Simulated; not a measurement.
# Infrared spectrum of NaCuO₂ from first principles

NaCuO₂ in the monoclinic space group C2/m, a = 6.486 Å, b = 2.736 Å, c = 6.058 Å and β = 120.7°. The modes were computed with PBEsol by linear response (a plane-wave cutoff of 420 eV and 14 × 14 × 8 k-points), at the computed lattice constants. Each line is drawn with a width of 10 cm⁻¹, chosen for the plot; the lines are those of transverse modes, and the longitudinal ones of polar modes lie higher.

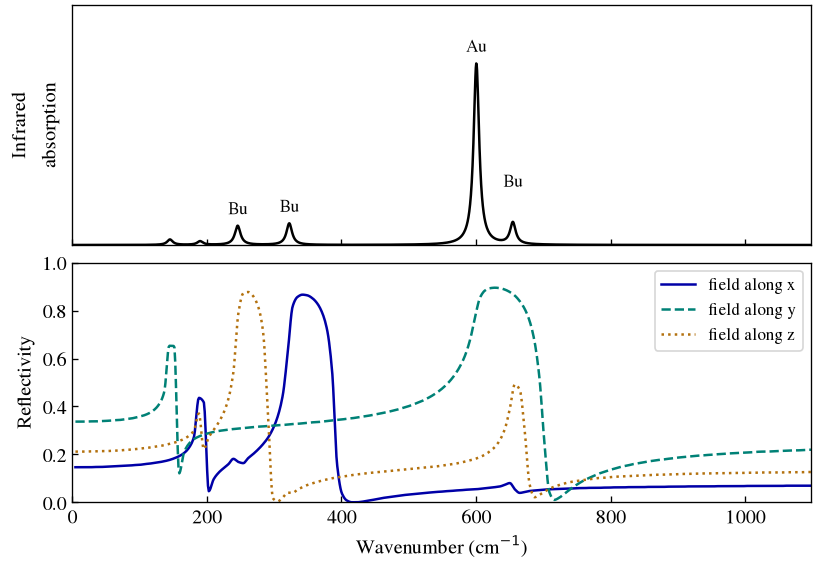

The primitive cell has four atoms, so there are 9 optical modes at the zone centre; they fall on nine frequencies. In the infrared spectrum the Au mode at 600.5 cm⁻¹ stands out. With the field along x more than 80 % of the light is reflected from about 325 to 370 cm⁻¹: the reststrahlen band. The reflectivity treats each mode as an oscillator whose damping is assumed to be 2 % of its frequency.

Run time: 13 min on 2 threads of Intel Xeon Platinum 8259CL at 2.50GHz (Skylake/Cascade Lake), shared host (DFPT phonons, PBEsol, NaCuO2, 4 atoms, k-mesh 14×14×8, cutoff 420 eV).
